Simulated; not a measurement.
Geometry relaxation, with input and output: MoTe2 (part 1 of 2)

MoTe2 (P-6m2, 3 atoms in the cell), computed with DFT LDA, scalar-relativistic, plane waves, PAW, no spin polarisation.

The structure derives from a Materials Project entry. It belongs to a series of runs on one base structure; here: relaxed at 90 GPa. Figures and captions count atoms from 1; the log counts them from 0 in places.

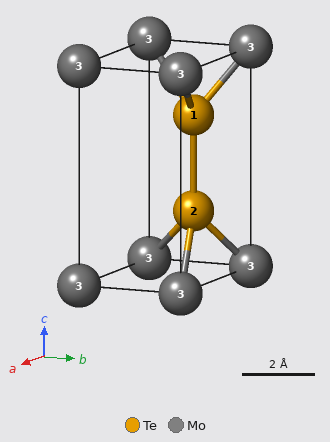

The input geometry (ball-and-stick view of the cell of the calculation, seen at an oblique angle; atoms are numbered from 1 in the order of the input). An atom can appear more than once, as a periodic image. Near neighbours in the periodic cell (some may lie outside the picture): Te has 3 Mo at 2.51 Å and 7 Te at 2.89 to 2.92 Å; Mo has 6 Te at 2.51 Å.

The input:
```yaml
crystal:
  lattice:
    - [2.9219718869, 0.0, 0.0]
    - [-1.4609859435, 2.5305018832, 0.0]
    - [0.0, 0.0, 6.6093907515]
  atoms:
    - { symbol: Te, position: [0.3333333333, 0.6666666667, 0.7183705909] }
    - { symbol: Te, position: [0.3333333333, 0.6666666667, 0.2816294091] }
    - { symbol: Mo, position: [0.0, 0.0, 0.0] }
basis:
  ecutwfc: 420
kpoints:
  mp_grid: { grid: [18, 18, 6] }
hamiltonian:
  xc: lda
scf:
  occupations: { method: gaussian, width: 0.1 }
output:
  forces: true
  stress: true
  eigenvalues: true
relax:
  adjacent_minimum: "off"
  f_tol: 0.008
  max_steps: 50
  cell: { stress_tol: 0.08, p_target: 90.0 }
```

Run as:
```bash
dft run input.yaml --threads 1 --pin off --max-ram 2560MiB --backend cpu --events-out ev --progress --plain --runs-dir out
```

Log:
```
Engine: dft, x86_64-unknown-linux-gnu
Pseudopotentials: kind: paw
Pseudopotential: Te, paw, valence charge 16, recommended cutoff 420 eV (normal), Te.paw
Pseudopotential: Mo, paw, valence charge 14, recommended cutoff 420 eV (normal), Mo.paw
Functional definition: SPW92
  exchange = slater_x
  correlation = pw_c
Crystal: 3 atoms, lattice volume = 48.870 Å³
Basis set: ecut = 420 eV, 935 PW (Γ)
Bands: 28, of which v1, the nominal top of the filled ones, is band 23 counted from 1 (22 counted from 0)
Symmetry: 12 space group operations
Space group: P-6m2 (ITA 187), of the structure as read, at distance tolerance 3.7e-5 Å
k-points: 148 of 1944 (time reversal used)
Non-local potential: Te, projectors of the file, l = 0: 2, l = 1: 2, l = 2: 2, l = 3: 2
Non-local potential: Mo, projectors of the file, l = 0: 3, l = 1: 2, l = 2: 2, l = 3: 1
PAW form: soft (Blöchl's): semilocal exchange-correlation on the pseudo side does not see the compensation charge
PAW frozen core: Te, regenerated for the run's functional, and the local potential with it (the file was generated under x = pbe(κ = 0.804, μ = 0.2195149727645171), c = pbe(β = 0.06672455060314922))
PAW frozen core: Mo, regenerated for the run's functional, and the local potential with it (the file was generated under x = pbe(κ = 0.804, μ = 0.2195149727645171), c = pbe(β = 0.06672455060314922))
PAW one-centre angular grid: Te, 590 points (default); XC on 64 Gauss nodes
PAW one-centre angular grid: Mo, 590 points (default); XC on 64 Gauss nodes
Initial density: superposition of atomic densities (neutral atoms: chi_scale 0, normalization atom), corrected by the library's trained network
Initial wavefunctions: pseudopotential atomic-orbital guess
Functional: x = slater, c = lda
SCF iter   1: F=—  HF=-18493.641451 eV  |F-HF|=—  |Δ(HF+E_count)|=         —  Δρ=1.78e-2  dr2=3.81e-1  ethr=1.77e-3  ⟨swp⟩=5.7  Hψ=17440  notcnv=0
preconditioner: auto → Kerker (q_TF=auto, 2.701 Å⁻¹)  [metal: Δε(μ)=0.022 eV  Ē_g=9.624 eV  σ=0.100 eV  W_gap=0.12  n_scr=22 (ndim 8)  ℏωp=22.5 eV  f_vac=0.000  D(μ)=1.47/eV (n_scr^D=4)]
SCF iter   2: F=—  HF=-18493.595722 eV  |F-HF|=—  |Δ(HF+E_count)|=   4.57e-2  Δρ=1.02e-2  dr2=1.40e-1  ethr=8.28e-4  ⟨swp⟩=1.1  Hψ=5351  notcnv=0  defer=1
SCF iter   3: F=—  HF=-18493.567122 eV  |F-HF|=—  |Δ(HF+E_count)|=   2.86e-2  Δρ=2.54e-3  dr2=1.96e-2  ethr=3.05e-4  ⟨swp⟩=2.0  Hψ=5485  notcnv=0  defer=1
SCF iter   4: F=—  HF=-18493.564302 eV  |F-HF|=—  |Δ(HF+E_count)|=   2.82e-3  Δρ=1.18e-3  dr2=1.12e-3  ethr=4.25e-5  ⟨swp⟩=1.9  Hψ=4480  notcnv=0  defer=1
SCF iter   5: F=—  HF=-18493.564025 eV  |F-HF|=—  |Δ(HF+E_count)|=   2.77e-4  Δρ=2.84e-4  dr2=5.99e-5  ethr=2.43e-6  ⟨swp⟩=2.0  Hψ=5123  notcnv=0  defer=1
SCF iter   6: F=—  HF=-18493.564015 eV  |F-HF|=—  |Δ(HF+E_count)|=   9.90e-6  Δρ=6.39e-5  dr2=2.00e-6  ethr=1.30e-7  ⟨swp⟩=2.0  Hψ=5162  notcnv=0  defer=11
SCF iter   7: F=—  HF=-18493.564015 eV  |F-HF|=—  |Δ(HF+E_count)|=   5.61e-7  Δρ=1.55e-5  dr2=1.14e-7  ethr=4.36e-9  ⟨swp⟩=2.0  Hψ=7288  notcnv=0  defer=12
SCF iter   8: F=-18493.564015 eV  HF=-18493.564015 eV  |F-HF|=1.18e-9  |Δ(HF+E_count)|=   3.16e-8  Δρ=2.71e-6  dr2=3.45e-9  ethr=2.17e-10  ⟨swp⟩=7.0  Hψ=15347  notcnv=0
SCF 1 converged in 8 iterations: F = -18493.564015 eV  dr2 = 3.45e-9
  greatest PAW one-centre occupation: 1.000 electrons in one spin orbital (limit 2), on the Te atom at site 1 (counted from 0), in its partial waves of l = 2
relax step   1: F+E_penalty+E_count = -18493.56401469 eV  Δ(F+E_penalty+E_count) = +0.000e0 eV  max|allowed force component| = 1.411e0 eV/Å  Δτ_max = 0.0000 Å  P = +78.692 GPa  Ω = 48.870 Å³  (8 SCF iters, dr2 threshold 1.00e-7 eV, accepted)
Crystal: 3 atoms, lattice volume = 42.469 Å³
Basis set: ecut = 420 eV, 837 PW (Γ)
Initial density: handed on by an earlier stage of this run
Initial wavefunctions: those handed on with the density
iter 1 solved again at ethr=3.55e-4 eV; its pass at ethr=3.10e-3 eV (dr2=1.63e-1 eV) is discarded
SCF iter   1: F=—  HF=-18489.488614 eV  |F-HF|=—  |Δ(HF+E_count)|=         —  Δρ=1.66e-2  dr2=1.63e-1  ethr=3.55e-4  ⟨swp⟩=1.0  Hψ=23672  notcnv=0
preconditioner: auto → Kerker (q_TF=auto, 2.765 Å⁻¹)  [metal: Δε(μ)=0.015 eV  Ē_g=10.254 eV  σ=0.100 eV  W_gap=0.08  n_scr=10 (ndim 8)  ℏωp=24.2 eV  f_vac=0.000  D(μ)=2.52/eV (n_scr^D=24)]
SCF iter   2: F=—  HF=-18489.471328 eV  |F-HF|=—  |Δ(HF+E_count)|=   1.73e-2  Δρ=9.55e-3  dr2=5.59e-2  ethr=3.55e-4  ⟨swp⟩=1.0  Hψ=4144  notcnv=0
SCF iter   3: F=—  HF=-18489.461479 eV  |F-HF|=—  |Δ(HF+E_count)|=   9.85e-3  Δρ=1.07e-3  dr2=6.92e-4  ethr=1.22e-4  ⟨swp⟩=2.0  Hψ=5569  notcnv=0
SCF iter   4: F=—  HF=-18489.461227 eV  |F-HF|=—  |Δ(HF+E_count)|=   2.52e-4  Δρ=2.25e-4  dr2=1.99e-5  ethr=1.50e-6  ⟨swp⟩=2.7  Hψ=6994  notcnv=0
SCF iter   5: F=—  HF=-18489.461223 eV  |F-HF|=—  |Δ(HF+E_count)|=   4.27e-6  Δρ=6.04e-5  dr2=1.87e-6  ethr=4.32e-8  ⟨swp⟩=2.0  Hψ=7354  notcnv=0
SCF iter   6: F=-18489.461222 eV  HF=-18489.461222 eV  |F-HF|=1.79e-8  |Δ(HF+E_count)|=   3.85e-7  Δρ=1.15e-5  dr2=4.09e-8  ethr=6.52e-10  ⟨swp⟩=5.4  Hψ=16355  notcnv=0
SCF 2 converged in 6 iterations: F = -18489.461222 eV  dr2 = 4.09e-8
  greatest PAW one-centre occupation: 1.001 electrons in one spin orbital (limit 2), on the Te atom at site 1 (counted from 0), in its partial waves of l = 2
relax step   2: F+E_penalty+E_count = -18489.46122233 eV  Δ(F+E_penalty+E_count) = +4.103e0 eV  max|allowed force component| = 3.289e0 eV/Å  Δτ_max = 0.1750 Å  P = +127.597 GPa  Ω = 42.469 Å³  energy of the carried Pulay correction = +3.144e-3 eV  (6 SCF iters, dr2 threshold 3.00e-7 eV, rejected (line search))
Crystal: 3 atoms, lattice volume = 48.261 Å³
iter 1 solved again at ethr=1.74e-3 eV; its pass at ethr=3.10e-3 eV (dr2=8.03e-1 eV) is discarded
SCF iter   1: F=—  HF=-18493.404951 eV  |F-HF|=—  |Δ(HF+E_count)|=         —  Δρ=1.90e-2  dr2=8.05e-1  ethr=1.74e-3  ⟨swp⟩=1.0  Hψ=24590  notcnv=0
preconditioner: auto → Kerker (q_TF=auto, 2.707 Å⁻¹)  [metal: Δε(μ)=0.006 eV  Ē_g=9.468 eV  σ=0.100 eV  W_gap=0.03  n_scr=22 (ndim 8)  ℏωp=22.7 eV  f_vac=0.000  D(μ)=2.40/eV (n_scr^D=24)]
SCF iter   2: F=—  HF=-18493.354816 eV  |F-HF|=—  |Δ(HF+E_count)|=   5.01e-2  Δρ=1.06e-2  dr2=2.91e-1  ethr=1.74e-3  ⟨swp⟩=2.0  Hψ=4535  notcnv=0
SCF iter   3: F=—  HF=-18493.327308 eV  |F-HF|=—  |Δ(HF+E_count)|=   2.75e-2  Δρ=1.50e-3  dr2=3.36e-3  ethr=6.33e-4  ⟨swp⟩=2.0  Hψ=5065  notcnv=0
SCF iter   4: F=—  HF=-18493.326947 eV  |F-HF|=—  |Δ(HF+E_count)|=   3.61e-4  Δρ=3.22e-4  dr2=1.00e-4  ethr=7.30e-6  ⟨swp⟩=2.0  Hψ=5466  notcnv=0
SCF iter   5: F=—  HF=-18493.326922 eV  |F-HF|=—  |Δ(HF+E_count)|=   2.46e-5  Δρ=1.11e-4  dr2=1.47e-5  ethr=2.18e-7  ⟨swp⟩=3.0  Hψ=7709  notcnv=0
SCF iter   6: F=—  HF=-18493.326920 eV  |F-HF|=—  |Δ(HF+E_count)|=   1.78e-6  Δρ=2.92e-5  dr2=7.01e-7  ethr=3.19e-8  ⟨swp⟩=1.9  Hψ=4540  notcnv=0
SCF iter   7: F=—  HF=-18493.326921 eV  |F-HF|=—  |Δ(HF+E_count)|=   2.13e-7  Δρ=7.03e-6  dr2=2.55e-8  ethr=1.52e-9  ⟨swp⟩=3.0  Hψ=7380  notcnv=0
SCF iter   8: F=—  HF=-18493.326921 eV  |F-HF|=—  |Δ(HF+E_count)|=   1.37e-8  Δρ=2.06e-6  dr2=3.13e-9  ethr=5.53e-11  ⟨swp⟩=2.0  Hψ=7129  notcnv=0
SCF iter   9: F=—  HF=-18493.326921 eV  |F-HF|=—  |Δ(HF+E_count)|=   1.35e-9  Δρ=4.23e-7  dr2=7.73e-11  ethr=6.81e-12  ⟨swp⟩=2.0  Hψ=7350  notcnv=0
SCF iter  10: F=-18493.326921 eV  HF=-18493.326921 eV  |F-HF|=3.64e-12  |Δ(HF+E_count)|=  1.09e-11  Δρ=1.05e-7  dr2=4.14e-12  ethr=1.00e-12  ⟨swp⟩=4.8  Hψ=13618  notcnv=0
SCF 3 converged in 10 iterations: F = -18493.326921 eV  dr2 = 4.14e-12
relax step   3: F+E_penalty+E_count = -18493.32692057 eV  Δ(F+E_penalty+E_count) = +2.371e-1 eV  max|allowed force component| = 9.524e-1 eV/Å  Δτ_max = 0.0939 Å  P = +71.723 GPa  Ω = 48.261 Å³  energy of the carried Pulay correction = +2.815e-4 eV  (10 SCF iters, accepted)
Crystal: 3 atoms, lattice volume = 45.994 Å³
Basis set: ecut = 420 eV, 911 PW (Γ)
iter 1 solved again at ethr=2.94e-4 eV; its pass at ethr=3.10e-3 eV (dr2=1.35e-1 eV) is discarded
SCF iter   1: F=—  HF=-18492.190041 eV  |F-HF|=—  |Δ(HF+E_count)|=         —  Δρ=7.42e-3  dr2=1.35e-1  ethr=2.94e-4  ⟨swp⟩=1.0  Hψ=23959  notcnv=0
preconditioner: auto → Kerker (q_TF=auto, 2.728 Å⁻¹)  [metal: Δε(μ)=0.029 eV  Ē_g=9.769 eV  σ=0.100 eV  W_gap=0.16  n_scr=10 (ndim 8)  ℏωp=23.2 eV  f_vac=0.000  D(μ)=2.08/eV (n_scr^D=24)]
SCF iter   2: F=—  HF=-18492.182082 eV  |F-HF|=—  |Δ(HF+E_count)|=   7.96e-3  Δρ=4.21e-3  dr2=5.27e-2  ethr=2.94e-4  ⟨swp⟩=1.0  Hψ=4144  notcnv=0
SCF iter   3: F=—  HF=-18492.177008 eV  |F-HF|=—  |Δ(HF+E_count)|=   5.07e-3  Δρ=6.72e-4  dr2=7.97e-4  ethr=1.14e-4  ⟨swp⟩=1.7  Hψ=4277  notcnv=0
SCF iter   4: F=—  HF=-18492.176933 eV  |F-HF|=—  |Δ(HF+E_count)|=   7.52e-5  Δρ=1.41e-4  dr2=1.07e-5  ethr=1.73e-6  ⟨swp⟩=2.0  Hψ=4989  notcnv=0
SCF iter   5: F=—  HF=-18492.176932 eV  |F-HF|=—  |Δ(HF+E_count)|=   1.25e-6  Δρ=4.24e-5  dr2=1.95e-6  ethr=2.33e-8  ⟨swp⟩=2.0  Hψ=7127  notcnv=0
SCF iter   6: F=-18492.176932 eV  HF=-18492.176932 eV  |F-HF|=5.91e-8  |Δ(HF+E_count)|=   4.10e-7  Δρ=1.10e-5  dr2=9.31e-8  ethr=6.52e-10  ⟨swp⟩=3.1  Hψ=16577  notcnv=0
SCF 4 converged in 6 iterations: F = -18492.176932 eV  dr2 = 9.31e-8
relax step   4: F+E_penalty+E_count = -18492.17693151 eV  Δ(F+E_penalty+E_count) = +1.150e0 eV  max|allowed force component| = 8.589e-2 eV/Å  Δτ_max = 0.0061 Å  P = +92.468 GPa  Ω = 45.994 Å³  energy of the carried Pulay correction = +1.360e-3 eV  (6 SCF iters, dr2 threshold 3.00e-7 eV, accepted)
Crystal: 3 atoms, lattice volume = 46.368 Å³
iter 1 solved again at ethr=7.89e-7 eV; its pass at ethr=3.10e-3 eV (dr2=3.63e-4 eV) is discarded
SCF iter   1: F=—  HF=-18492.391306 eV  |F-HF|=—  |Δ(HF+E_count)|=         —  Δρ=1.15e-3  dr2=3.64e-4  ethr=7.89e-7  ⟨swp⟩=2.2  Hψ=23331  notcnv=0
preconditioner: auto → Kerker (q_TF=auto, 2.725 Å⁻¹)  [metal: Δε(μ)=0.004 eV  Ē_g=9.748 eV  σ=0.100 eV  W_gap=0.02  n_scr=10 (ndim 8)  ℏωp=23.1 eV  f_vac=0.000  D(μ)=2.00/eV (n_scr^D=22)]
SCF iter   2: F=—  HF=-18492.391234 eV  |F-HF|=—  |Δ(HF+E_count)|=   7.24e-5  Δρ=6.80e-4  dr2=1.49e-4  ethr=7.89e-7  ⟨swp⟩=1.0  Hψ=4144  notcnv=0
SCF iter   3: F=—  HF=-18492.391184 eV  |F-HF|=—  |Δ(HF+E_count)|=   5.03e-5  Δρ=7.04e-5  dr2=2.25e-6  ethr=3.23e-7  ⟨swp⟩=2.0  Hψ=5053  notcnv=0
iter 4 did not close the SCF: its close was put off for the readings that it lacked (scf_convergence_deferred on its scf_iter line)
SCF iter   4: F=-18492.391183 eV  HF=-18492.391183 eV  |F-HF|=9.44e-8  |Δ(HF+E_count)|=   5.25e-7  Δρ=1.23e-5  dr2=1.41e-7  ethr=4.89e-9  ⟨swp⟩=2.0  Hψ=5495  notcnv=0
iter 5 did not close the SCF: its close was put off for the readings that it lacked (scf_convergence_deferred on its scf_iter line)
SCF iter   5: F=-18492.391183 eV  HF=-18492.391183 eV  |F-HF|=5.54e-9  |Δ(HF+E_count)|=   2.40e-8  Δρ=4.22e-6  dr2=9.70e-9  ethr=3.06e-10  ⟨swp⟩=2.9  Hψ=7559  notcnv=0
SCF iter   6: F=-18492.391183 eV  HF=-18492.391183 eV  |F-HF|=1.16e-9  |Δ(HF+E_count)|=   2.50e-9  Δρ=1.09e-6  dr2=1.40e-9  ethr=2.11e-11  ⟨swp⟩=1.4  Hψ=11912  notcnv=0
SCF 5 converged in 6 iterations: F = -18492.391183 eV  dr2 = 1.40e-9
  greatest PAW one-centre occupation: 1.000 electrons in one spin orbital (limit 2), on the Te atom at site 0 (counted from 0), in its partial waves of l = 2
relax step   5: F+E_penalty+E_count = -18492.39118296 eV  Δ(F+E_penalty+E_count) = -2.143e-1 eV  max|allowed force component| = 1.304e-2 eV/Å  Δτ_max = 0.0084 Å  P = +89.820 GPa  Ω = 46.368 Å³  energy of the carried Pulay correction = +1.179e-3 eV  (6 SCF iters, dr2 threshold 3.00e-7 eV, accepted)
Crystal: 3 atoms, lattice volume = 46.350 Å³
iter 1 solved again at ethr=1.24e-8 eV; its pass at ethr=3.10e-3 eV (dr2=5.70e-6 eV) is discarded
SCF iter   1: F=—  HF=-18492.381149 eV  |F-HF|=—  |Δ(HF+E_count)|=         —  Δρ=5.59e-5  dr2=6.02e-6  ethr=1.24e-8  ⟨swp⟩=2.1  Hψ=19498  notcnv=0
preconditioner: auto → Kerker (q_TF=auto, 2.725 Å⁻¹)  [metal: Δε(μ)=0.004 eV  Ē_g=9.750 eV  σ=0.100 eV  W_gap=0.02  n_scr=10 (ndim 8)  ℏωp=23.1 eV  f_vac=0.000  D(μ)=2.00/eV (n_scr^D=22)]
SCF iter   2: F=—  HF=-18492.381149 eV  |F-HF|=—  |Δ(HF+E_count)|=   4.39e-7  Δρ=3.03e-5  dr2=2.19e-6  ethr=1.24e-8  ⟨swp⟩=1.0  Hψ=4144  notcnv=0
iter 3 did not close the SCF: its close was put off for the readings that it lacked (scf_convergence_deferred on its scf_iter line)
SCF iter   3: F=-18492.381148 eV  HF=-18492.381148 eV  |F-HF|=5.03e-8  |Δ(HF+E_count)|=   2.40e-7  Δρ=4.84e-6  dr2=5.68e-8  ethr=4.75e-9  ⟨swp⟩=1.7  Hψ=4313  notcnv=0
iter 4 did not close the SCF: its close was put off for the readings that it lacked (scf_convergence_deferred on its scf_iter line)
SCF iter   4: F=-18492.381148 eV  HF=-18492.381148 eV  |F-HF|=1.40e-9  |Δ(HF+E_count)|=   8.49e-9  Δρ=1.56e-6  dr2=2.01e-9  ethr=1.23e-10  ⟨swp⟩=1.9  Hψ=4749  notcnv=0
iter 5 did not close the SCF: its close was put off for the readings that it lacked (scf_convergence_deferred on its scf_iter line)
SCF iter   5: F=-18492.381148 eV  HF=-18492.381148 eV  |F-HF|=1.13e-10  |Δ(HF+E_count)|=  5.24e-10  Δρ=4.23e-7  dr2=1.57e-10  ethr=4.37e-12  ⟨swp⟩=2.9  Hψ=7254  notcnv=0
SCF iter   6: F=-18492.381148 eV  HF=-18492.381148 eV  |F-HF|=3.64e-12  |Δ(HF+E_count)|=  4.00e-11  Δρ=1.12e-7  dr2=7.25e-12  ethr=1.00e-12  ⟨swp⟩=1.0  Hψ=8938  notcnv=0
SCF 6 converged in 6 iterations: F = -18492.381148 eV  dr2 = 7.25e-12
relax step   6: F+E_penalty+E_count = -18492.38114836 eV  Δ(F+E_penalty+E_count) = +1.003e-2 eV  max|allowed force component| = 3.485e-3 eV/Å  Δτ_max = 0.0004 Å  P = +89.971 GPa  Ω = 46.350 Å³  energy of the carried Pulay correction = +1.187e-3 eV  (6 SCF iters, dr2 threshold 3.00e-7 eV, accepted)
Crystal: 3 atoms, lattice volume = 46.347 Å³
iter 1 solved again at ethr=3.04e-9 eV; its pass at ethr=3.10e-3 eV (dr2=1.40e-6 eV) is discarded
```

A run of the calculation behind this (3 atoms in its input) took 3 min of wall time on one thread of Intel Xeon Platinum 8259CL (Skylake/Cascade Lake), with a peak memory of 0.5 GiB. The host was shared, so the time is rough. The program was a development build.
